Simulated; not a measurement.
Run report: Pt, single-point calculation

System: Pt (slab, 8 atoms in the cell).
Method: DFT, r2SCAN, plane waves, PAW, no spin polarisation.

The structure derives from an entry of the Crystallography Open Database. Figures and captions count atoms from 1; the log counts them from 0 in places.

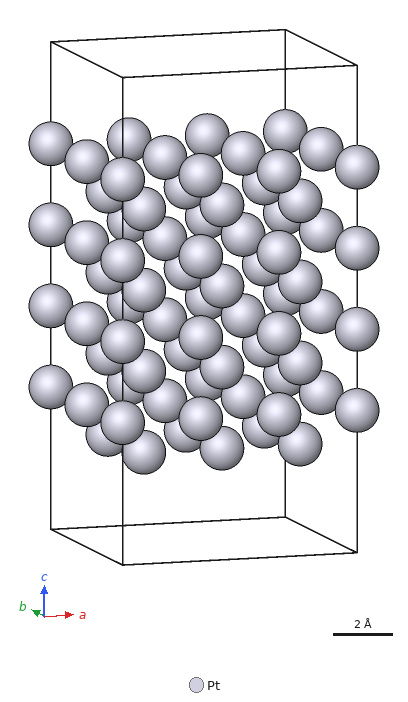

**Figure 1.** The structure (spheres-only view of the 3 × 2 repeat of the cell, with the vacuum cut short, seen slightly off an axis). An atom can appear more than once, as a periodic image.

The input:
```yaml
crystal:
  lattice:
    - [2.7861568206, 0.0, 0.0]
    - [0.0, 3.9402207625, 0.0]
    - [0.0, 0.0, 24.7515488719]
  atoms:
    - { symbol: Pt, position: [0.5, 0.5, 0.3030113404] }
    - { symbol: Pt, position: [0.0, 0.0, 0.3592938146] }
    - { symbol: Pt, position: [0.5, 0.5, 0.4155762887] }
    - { symbol: Pt, position: [0.0, 0.0, 0.4718587629] }
    - { symbol: Pt, position: [0.5, 0.5, 0.5281412371] }
    - { symbol: Pt, position: [0.0, 0.0, 0.5844237113] }
    - { symbol: Pt, position: [0.5, 0.5, 0.6407061854] }
    - { symbol: Pt, position: [0.0, 0.0, 0.6969886596] }
basis:
  ecutwfc: 500
kpoints:
  mp_grid: { grid: [12, 9, 1] }
hamiltonian:
  xc: r2scan
scf:
  occupations: { method: gaussian, width: 0.1 }
  n_extra_bands: 16
output:
  forces: true
  eigenvalues: true
  stress: true
efield:
  axis: 3
  dipole_correction: true
  ramp_width: 0.04
```

Machine: 2 threads of Arm Neoverse V1, 24 GiB of memory available, shared host.

Command:
```bash
dft run input.yaml --threads 2 --pin off --max-ram 5120MiB --backend cpu --events-out ev --progress --plain --runs-dir out
```

Log:
```
scf.n_extra_bands = 16 over 72 filled bands (N_el = 144.0): the run solves 88 bands
Engine: dft, aarch64-unknown-linux-gnu
Pseudopotentials: kind: paw
Pseudopotential: Pt, paw, valence charge 18, recommended cutoff 500 eV (meta_gga), Pt.paw
Functional definition: r2SCAN
  parameter k0 = 0.174
  parameter k1 = 0.065
  parameter a1 = 4.9479
  exchange = r2scan_x(k0 = k0, k1 = k1, a1 = a1)
  correlation = r2scan_c
Crystal: 8 atoms, lattice volume = 271.724 Å³
Basis set: ecut = 500 eV, 6887 PW (Γ), exchange–correlation on 96×120×768 points (64 copies of the dense FFT grid, shifted against one another)
Bands: 88, of which v1, the nominal top of the filled ones, is band 72 counted from 1 (71 counted from 0)
Symmetry: 4 space group operations
k-points: 35 of 108
Non-local potential: Pt, projectors of the file, l = 0: 3, l = 1: 2, l = 2: 2, l = 3: 1
PAW form: soft (Blöchl's): semilocal exchange-correlation on the pseudo side does not see the compensation charge
PAW frozen core: Pt, regenerated for the run's functional (the file was generated under x = pbe(κ = 0.804, μ = 0.2195149727645171), c = pbe(β = 0.06672455060314922))
PAW one-centre angular grid: Pt, 590 points (default); XC on 160 Gauss nodes
Initial density: superposition of atomic densities (neutral atoms: chi_scale 0, normalization atom), corrected by the library's trained network
Initial wavefunctions: pseudopotential atomic-orbital guess
Functional: x = r2scan, c = r2scan; τ floored in thin density (d = 2e-4 eV/Å³)
SCF iter   1: F=—  HF=-100291.324060 eV  |F-HF|=—  |Δ(HF+E_count)|=         —  Δρ=1.88e-2  dr2=7.57e0  dr2_τ=1.69e-1  ethr=1.77e-3  p=-0.000 e·Å  D=-1.95e-14 V/Å  ΔV_dip=0.00 eV  dr2_dipole=5.25e-9  V_vac-E_F(+/−)=5.32/5.32 eV  ⟨swp⟩=7.6  Hψ=13101  notcnv=0  defer=74
efield: sawtooth ramp at fractional position 0.9800 (placed from the atoms, in the widest stretch of the axis that holds none; the zero of the levels goes with the place), width 0.0400; the density the first Hamiltonian is built on has a dipole p = -0.000 e·Å; the dipole correction subtracts the counter field D = -1.95e-14 V/Å, which shifts the + side's vacuum level by +0.00 eV against the − side's; the planar-averaged density in the ramp window peaks in size at 3.7e-6 e/Å³
preconditioner: auto → LDOS  [metal: Δε(μ)=0.006 eV  Ē_g=8.033 eV  σ=0.100 eV  W_gap=0.04  n_scr=62 (ndim 8)  ℏωp=20.1 eV  f_vac=0.494  D(μ)=16.10/eV (n_scr^D=170)  β→1.0]
SCF iter   2: F=—  HF=-100291.271019 eV  |F-HF|=—  |Δ(HF+E_count)|=   5.30e-2  Δρ=9.98e-3  dr2=4.14e-1  dr2_τ=7.01e-2  ethr=1.77e-3  p=-0.000 e·Å  D=-2.74e-5 V/Å  ΔV_dip=0.00 eV  dr2_dipole=1.69e-6  V_vac-E_F(+/−)=5.34/5.34 eV  ⟨swp⟩=3.1  Hψ=5215  notcnv=0  defer=250
SCF iter   3: F=—  HF=-100291.249782 eV  |F-HF|=—  |Δ(HF+E_count)|=   2.12e-2  Δρ=4.24e-3  dr2=2.26e-1  dr2_τ=1.56e-2  ethr=2.88e-4  p=-0.000 e·Å  D=-1.45e-5 V/Å  ΔV_dip=0.00 eV  dr2_dipole=4.68e-6  V_vac-E_F(+/−)=5.35/5.35 eV  ⟨swp⟩=2.7  Hψ=5877  notcnv=0  defer=250
SCF iter   4: F=—  HF=-100291.233193 eV  |F-HF|=—  |Δ(HF+E_count)|=   1.66e-2  Δρ=1.14e-3  dr2=4.91e-3  dr2_τ=2.44e-4  ethr=1.57e-4  p=-0.000 e·Å  D=-1.07e-5 V/Å  ΔV_dip=0.00 eV  dr2_dipole=1.24e-7  V_vac-E_F(+/−)=5.37/5.37 eV  ⟨swp⟩=2.5  Hψ=4622  notcnv=0  defer=248
SCF iter   5: F=—  HF=-100291.233238 eV  |F-HF|=—  |Δ(HF+E_count)|=   4.47e-5  Δρ=5.94e-4  dr2=2.53e-3  dr2_τ=5.03e-5  ethr=3.41e-6  p=-0.000 e·Å  D=-7.89e-6 V/Å  ΔV_dip=0.00 eV  dr2_dipole=6.83e-9  V_vac-E_F(+/−)=5.36/5.36 eV  ⟨swp⟩=2.5  Hψ=4636  notcnv=0  defer=248
SCF iter   6: F=—  HF=-100291.233173 eV  |F-HF|=—  |Δ(HF+E_count)|=   6.55e-5  Δρ=3.56e-4  dr2=7.85e-4  dr2_τ=6.28e-6  ethr=1.76e-6  p=-0.000 e·Å  D=-3.01e-6 V/Å  ΔV_dip=0.00 eV  dr2_dipole=5.15e-9  V_vac-E_F(+/−)=5.37/5.37 eV  ⟨swp⟩=1.7  Hψ=3186  notcnv=0  defer=248
SCF iter   7: F=—  HF=-100291.233140 eV  |F-HF|=—  |Δ(HF+E_count)|=   3.24e-5  Δρ=1.45e-4  dr2=1.37e-4  dr2_τ=3.98e-6  ethr=5.45e-7  p=0.000 e·Å  D=3.14e-7 V/Å  ΔV_dip=-0.00 eV  dr2_dipole=2.12e-12  V_vac-E_F(+/−)=5.37/5.37 eV  ⟨swp⟩=1.2  Hψ=2961  notcnv=0  defer=248
SCF iter   8: F=—  HF=-100291.233133 eV  |F-HF|=—  |Δ(HF+E_count)|=   7.58e-6  Δρ=3.24e-5  dr2=3.90e-6  dr2_τ=7.36e-7  ethr=9.53e-8  p=0.000 e·Å  D=1.87e-6 V/Å  ΔV_dip=-0.00 eV  dr2_dipole=2.97e-9  V_vac-E_F(+/−)=5.37/5.37 eV  ⟨swp⟩=2.0  Hψ=4024  notcnv=0  defer=248
SCF iter   9: F=—  HF=-100291.233473 eV  |F-HF|=—  |Δ(HF+E_count)|=   3.40e-4  Δρ=5.18e-6  dr2=8.65e-8  dr2_τ=1.19e-8  ethr=6.94e-11  p=0.000 e·Å  D=1.11e-6 V/Å  ΔV_dip=-0.00 eV  dr2_dipole=1.76e-10  V_vac-E_F(+/−)=5.37/5.37 eV  ⟨swp⟩=14.2  Hψ=18551  notcnv=0
SCF iter  10: F=-100291.233473 eV  HF=-100291.233473 eV  |F-HF|=1.92e-8  |Δ(HF+E_count)|=   4.18e-8  Δρ=2.19e-6  dr2=3.14e-8  dr2_τ=9.30e-10  ethr=6.01e-11  p=0.000 e·Å  D=4.02e-7 V/Å  ΔV_dip=-0.00 eV  dr2_dipole=3.20e-11  V_vac-E_F(+/−)=5.37/5.37 eV  ⟨swp⟩=5.8  Hψ=11946  notcnv=0
SCF 1 converged in 10 iterations: F = -100291.233473 eV  dr2 = 3.14e-8
  greatest PAW one-centre occupation: 1.000 electrons in one spin orbital (limit 2), on the Pt atom at site 2 (counted from 0), in its partial waves of l = 0
```

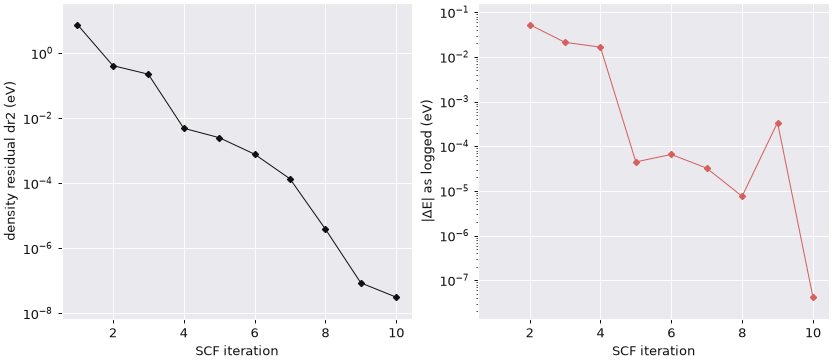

**Figure 2.** Convergence of the self-consistent field: density residual dr2 and size of the energy change against the SCF iteration. The residual falls at every step.

```
SCF converged after 10 iterations
Free energy (F): -100291.233473 eV
Harris-Foulkes:  -100291.233473 eV  (|F-HF|=1.92e-8)
Internal energy: -100291.150993 eV  (E = F + TS)
E sigma→0 (E₀):  -100291.192233 eV
Entropy (-TS):   -0.082481 eV (-10.310 meV/atom)
Fermi energy:    7.214397 eV
Dipole field:    D = 0.000007 V/Å  (p = 0.000010 e·Å, saw-weighted, corrected)
Work function:   Φ+ = 5.3710 eV   Φ− = 5.3712 eV
Levels:          The Fermi level and band energies are counted from a zero that moves with the ramp; work functions are not
--- Per-component energies (eV) ---
  E_band       = -3415.142598
  E_kinetic    = 5095.573787
  E_local      = -226055.123995  (includes V_loc(G=0)·N_el)
  E_nonlocal   = 1619.503631
  E_hartree    = 110413.491304
  E_xc         = -1994.871889
  E_vxc        = -2692.155245  (∫ρ·V_xc dr)
  E_paw        = -75839.905722  (= ΣΔE_a)
  E_vpaw       = -2382.714906  (= ΣTr[D̂ρ^β])
  E_aug_tail   = 0.001230  (compensation charges beyond the density's cutoff)
  E_vtau       = 172.750991  (kinetic-family band-sum trace: ∫τ·v_τ [+ j·A + Jᵃ·Aᵃ] dr)
  E_efield     = 0.000000  (sawtooth field / dipole correction)
  E_vefield    = 0.000000  (∫n·V_field dr)
  E_ewald      = 86472.032619
  E_core_change = -1.851956  (= ΣΔE_core)
  E_smearing   = -0.082481  (= −TS)
  E_closure    = 0.000000  (closes the sum)
  Σ components = -100291.233473   (vs F -100291.233473, Δ=0.00e0)
--- Forces (eV/Å), atoms counted from 1 ---
  atom   1  Pt     0.00000000     0.00000000     0.97581042
  atom   2  Pt    -0.00000000     0.00000000    -0.96288886
  atom   3  Pt    -0.00000000     0.00000000    -0.08439046
  atom   4  Pt     0.00000000     0.00000000     0.15997442
  atom   5  Pt    -0.00000000     0.00000000    -0.15993824
  atom   6  Pt     0.00000000     0.00000000     0.08435176
  atom   7  Pt     0.00000000     0.00000000     0.96288725
  atom   8  Pt    -0.00000000     0.00000000    -0.97579870
  max |Σ_I F_I| component: 7.59e-6 eV/Å
--- Stress (GPa, compression-positive) ---
       -5.070931      -0.000000      -0.000000
       -0.000000      -2.936688      -0.000000
       -0.000000      -0.000000      -1.579556
  P = ⅓ Tr σ = -3.1957 GPa (-31.957 kbar)
--- Band table (eV; the first three rows and the last of 35) ---
  k-point 0: bands = ["-93.3101", "-93.3074", "-93.2478", "-93.2270", "-93.1539", "-93.1538", "-92.3439", "-92.3439", "-47.0949", "-47.0275", "-47.0018", "-46.9645", "-46.8973", "-46.8961", "-46.8675", "-46.8341", "-46.8044", "-46.7859", "-46.7675", "-46.7279", "-46.7097", "-46.6817", "-46.6757", "-46.6546", "-46.6545", "-46.6459", "-45.9940", "-45.9940", "-45.9527", "-45.9527", "-45.8545", "-45.8543", "-2.6755", "-1.5629", "-0.1175", "0.3444", "0.7926", "0.8907", "1.1983", "1.6084", "1.6142", "2.1031", "2.6519", "2.6864", "2.8513", "3.1734", "3.2561", "3.2952", "3.5401", "3.5743", "3.6116", "3.7865", "4.0060", "4.1412", "4.1524", "4.5877", "4.6916", "4.7017", "4.7398", "5.1979", "5.2605", "5.4613", "5.5746", "5.6725", "5.8092", "5.8269", "6.1275", "6.2472", "6.3268", "6.7520", "6.9741", "7.0780", "7.1021", "7.1997", "7.4885", "7.6957", "8.3419", "10.0772", "10.3837", "11.8000", "12.6561", "12.7949", "12.7959", "14.2283", "14.3172", "15.2156", "15.9604", "16.2724"]
  k-point 1: bands = ["-93.3096", "-93.3071", "-93.2474", "-93.2279", "-93.1540", "-93.1539", "-92.3439", "-92.3439", "-47.0866", "-47.0377", "-47.0220", "-46.9746", "-46.8821", "-46.8738", "-46.8628", "-46.8314", "-46.8201", "-46.7733", "-46.7677", "-46.7166", "-46.7133", "-46.7071", "-46.6635", "-46.6560", "-46.6560", "-46.6490", "-45.9944", "-45.9944", "-45.9534", "-45.9534", "-45.8536", "-45.8535", "-2.5121", "-1.4375", "-0.1084", "0.4090", "0.8391", "0.9175", "0.9947", "1.5271", "1.6091", "2.0393", "2.8084", "2.8595", "3.0016", "3.0954", "3.2737", "3.4833", "3.6000", "3.6488", "3.7473", "3.8606", "3.9398", "4.1930", "4.2081", "4.2450", "4.4685", "4.5258", "4.9873", "5.2451", "5.3077", "5.4755", "5.5645", "5.5839", "5.7970", "5.8347", "5.9988", "6.3342", "6.5014", "6.6250", "7.0092", "7.0571", "7.0865", "7.1499", "7.5023", "7.5711", "8.3412", "9.5353", "10.1337", "11.6111", "11.9388", "12.9443", "12.9452", "13.7831", "14.4694", "14.5685", "15.5839", "16.4209"]
  k-point 2: bands = ["-93.3084", "-93.3065", "-93.2464", "-93.2303", "-93.1542", "-93.1541", "-92.3440", "-92.3440", "-47.0730", "-47.0589", "-47.0442", "-46.9937", "-46.8704", "-46.8496", "-46.8450", "-46.8240", "-46.8121", "-46.7686", "-46.7520", "-46.7434", "-46.7242", "-46.7024", "-46.6604", "-46.6595", "-46.6595", "-46.6572", "-45.9952", "-45.9952", "-45.9551", "-45.9551", "-45.8516", "-45.8515", "-2.0360", "-1.0835", "-0.0869", "0.5564", "0.5980", "0.8894", "1.0518", "1.3807", "1.5806", "2.1727", "2.8375", "3.0766", "3.0989", "3.3137", "3.5017", "3.5051", "3.7456", "3.7935", "3.8645", "3.9124", "3.9835", "3.9958", "4.1779", "4.2192", "4.5562", "4.7023", "4.7255", "5.0577", "5.2123", "5.2503", "5.6379", "5.7211", "5.7688", "5.8649", "6.1958", "6.2868", "6.5336", "6.5983", "6.7713", "7.0865", "7.1053", "7.2867", "7.3662", "7.4628", "8.0481", "8.3578", "9.9147", "10.2071", "11.6641", "11.9949", "13.1208", "13.3657", "13.9079", "15.0741", "15.0813", "15.5631"]
  k-point 34: bands = ["-93.2937", "-93.2937", "-93.2279", "-93.2279", "-93.1428", "-93.1428", "-92.3320", "-92.3320", "-47.1472", "-47.1472", "-47.0891", "-47.0891", "-46.9815", "-46.9815", "-46.9425", "-46.9425", "-46.8197", "-46.8197", "-46.8119", "-46.8119", "-46.7800", "-46.7800", "-46.7482", "-46.7482", "-46.6545", "-46.6545", "-46.2344", "-46.2344", "-45.9376", "-45.9376", "-45.8334", "-45.8334", "0.1912", "0.1912", "1.0719", "1.0719", "1.6869", "1.6869", "1.9569", "1.9569", "2.4352", "2.4352", "2.8208", "2.8208", "2.9964", "2.9964", "3.3525", "3.3525", "3.4819", "3.4819", "3.6184", "3.6184", "3.9750", "3.9750", "4.4475", "4.4476", "5.0448", "5.0448", "5.2960", "5.2960", "5.7849", "5.7849", "6.5591", "6.5591", "7.1134", "7.1134", "7.2161", "7.2161", "7.2722", "7.2722", "7.5583", "7.5583", "8.4169", "8.4169", "10.3895", "10.3895", "12.4421", "12.4421", "13.2251", "13.2251", "13.3249", "13.3249", "13.3430", "13.3430", "13.9708", "13.9708", "14.6005", "14.6005"]
```

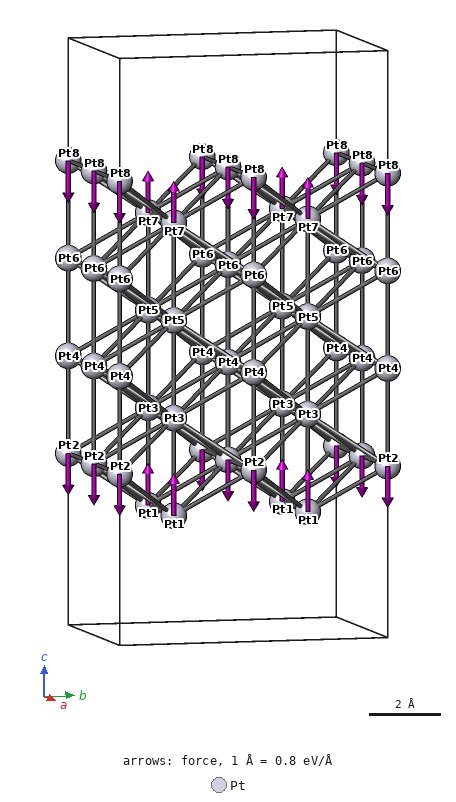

**Figure 3.** Forces on the atoms as pink arrows (ball-and-stick view of the 2 × 2 repeat of the cell, with the vacuum cut short, seen slightly off an axis; atoms are numbered from 1 in the order of the input). The largest act on Pt1, Pt8 (0.98 eV/Å); Pt2, Pt7 (0.96 eV/Å). The geometry is not a stationary point of this energy.

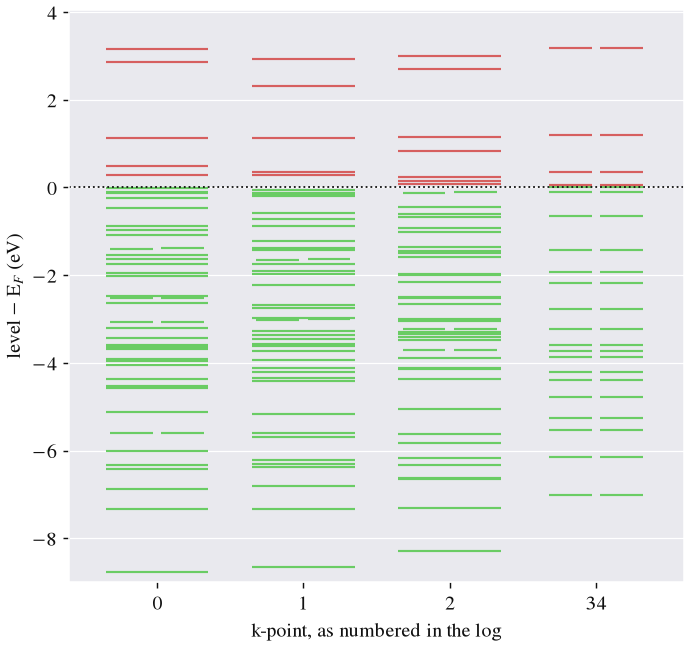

**Figure 4.** Kohn–Sham levels near the Fermi level (dotted) at the few k-points that the log prints; levels within 0.02 eV of each other stand side by side. The system is metallic on the full mesh.

Key numbers:

```csv
quantity,value
outcome,converged
electrons treated,144
free energy,−100291.2335 eV
Fermi energy,7.214 eV
gap on the k-point mesh,none (metallic)
largest force (length of the vector),0.976 eV/Å
wall time,1.8 min (CPU time 3.6 min)
peak memory,1.4 GiB
```

Remarks:

Settings chosen away from the usual ones: scf.n_extra_bands set to 16. Spin–orbit coupling is left out, which matters for Pt.
